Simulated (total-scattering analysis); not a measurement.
# Cooling Co₄₀Cr₂₄Fe₁₈Ni₁₇: from the melt to an amorphous solid

Here are three simulated samples of Co₄₀Cr₂₄Fe₁₈Ni₁₇ that differ in temperature. The method: classical molecular dynamics, 2NN MEAM potential (Wang, Kwon, Kim and Lee, npj Comput. Mater. 9, 60 (2023)). Each curve is an average over some 8 ps. The melt was made from a random start and cooled at 200 K/ps.

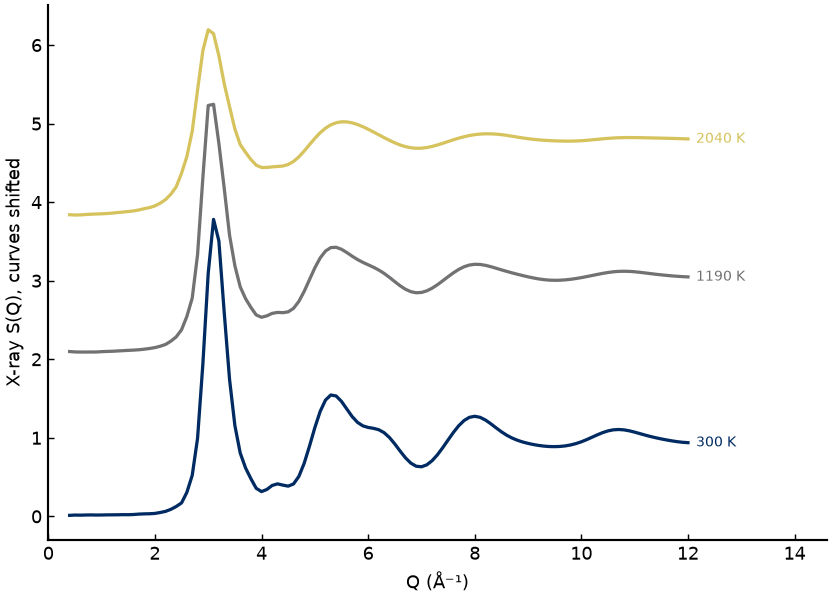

| temperature (K) | density (g/cm³) | highest peak of S(Q) (Å⁻¹) | S there |
| --- | --- | --- | --- |
| 300 | 7.98 | 3.12 | 3.81 |
| 1190 | 7.70 | 3.05 | 3.30 |
| 2040 | 7.24 | 3.03 | 2.40 |

On cooling from 2040 to 300 K the highest peak of S(Q) grows from 2.40 to 3.81: the colder the sample, the sharper its local order. The hottest sample is 9.2 % less dense than the coldest. At 300 K the atoms hardly diffuse any more, yet the curve still looks like a liquid's: broad waves and no sharp lines. That is what marks an amorphous solid. So fast a quench leaves no time for crystals; at ordinary rates they may well form.

Cost of the run (LAMMPS, dynamics of 31179 steps in all, Cr98Fe74Co161Ni67, 400 atoms): 4.7 min of wall time on 1 thread of Intel Xeon Platinum 8259CL at 2.50GHz (Skylake/Cascade Lake), shared host.
